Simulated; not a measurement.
# Which transitions make the dielectric constant of RbBr?

RbBr, cubic, space group Fm3̄m (No. 225), a = 6.854 Å. The run used PBE, for independent particles, on a mesh of 10 × 10 × 10 k-points, with Gaussian lines of 0.25 eV full width.

All transitions between bands add to the electrons' share of the dielectric constant, ε∞, each weighted by the inverse of its energy.

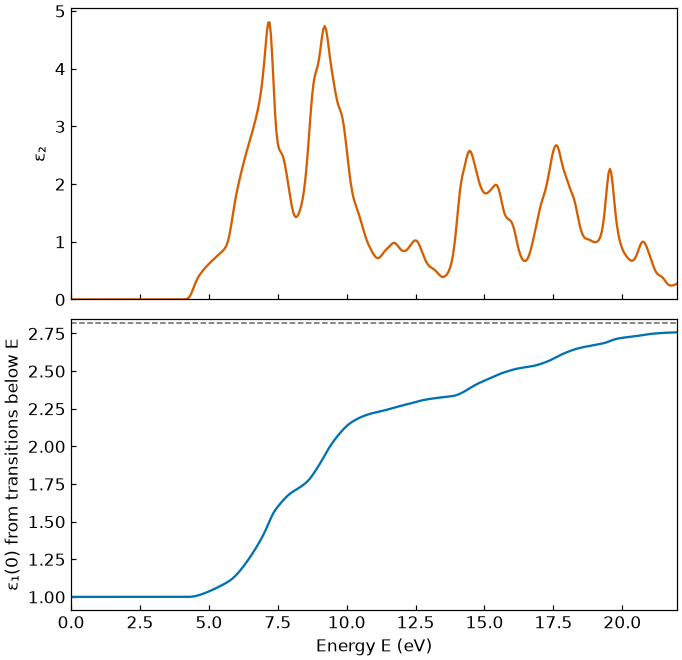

The lower curve adds up the transitions by ε₁(0) = 1 + (2/π) ∫ ε₂(E)/E dE, from zero to the energy on the axis. The dashed line marks where the run's own curve of ε₁ starts, 2.82. Half of what exceeds 1 is reached at 9.1 eV; transitions above 12 eV add 0.55. The integral ends at 2.76, so a small part comes from transitions beyond the plot. Weighted with E instead of 1/E, the same integral counts electrons: up to 22 eV it comes to 12.7 electrons for each RbBr.

Without local fields ε∞ as a rule comes out larger than with them. No excitons are included, and in a crystal with so wide a gap they dominate the measured onset. Since PBE tends to underestimate gaps, a measured ε∞ is probably lower.

Unless a measurement is named, the values are calculated.

Measured cost: 8.5 s on 4 threads of AMD EPYC 7R43 (Zen 3), shared host (SCF and optical response, PBE, RbBr, 2 atoms, k-mesh 6×6×6, cutoff 420 eV, dense mesh 10×10×10).
